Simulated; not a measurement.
# How Sb₂Se₃ refracts light

Antimonselite (Sb₂Se₃), orthorhombic, space group Pnma (No. 62), a = 11.770 Å, b = 3.962 Å and c = 11.620 Å. The response was computed with LDA, for independent particles, on a mesh of 2 × 6 × 2 k-points with the bands interpolated in between, with Gaussian lines of 0.17 eV full width. The curves follow from the dielectric function for the field along the crystal's 3.96 Å period.

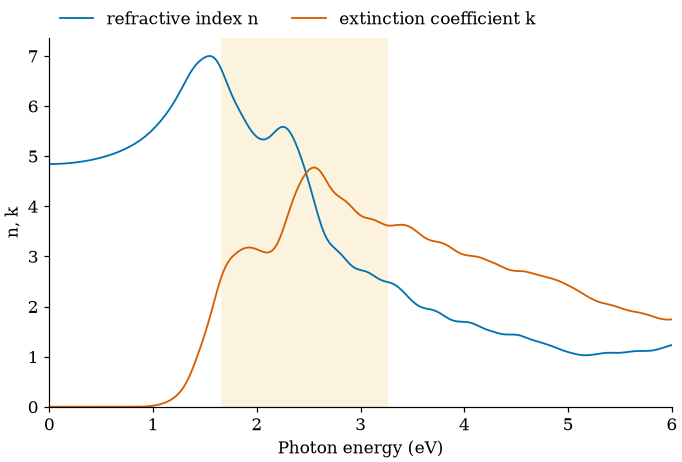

n is largest at 1.6 eV, with 7.00. k, which sets how fast the wave dies away, is largest at 2.5 eV (4.77). Visible light is shaded.

Local fields are left out. Two errors of the gap work against each other: LDA as a rule makes it too small, and leaving out spin–orbit coupling, which is sizeable for Sb, as a rule makes it too large.

Measured cost: 9 min on 8 threads of Arm Neoverse V2, shared host (SCF, optical response and bands, LDA, Sb2Se3, 20 atoms, k-mesh 2×5×2, cutoff 420 eV, dense mesh 2×6×2).
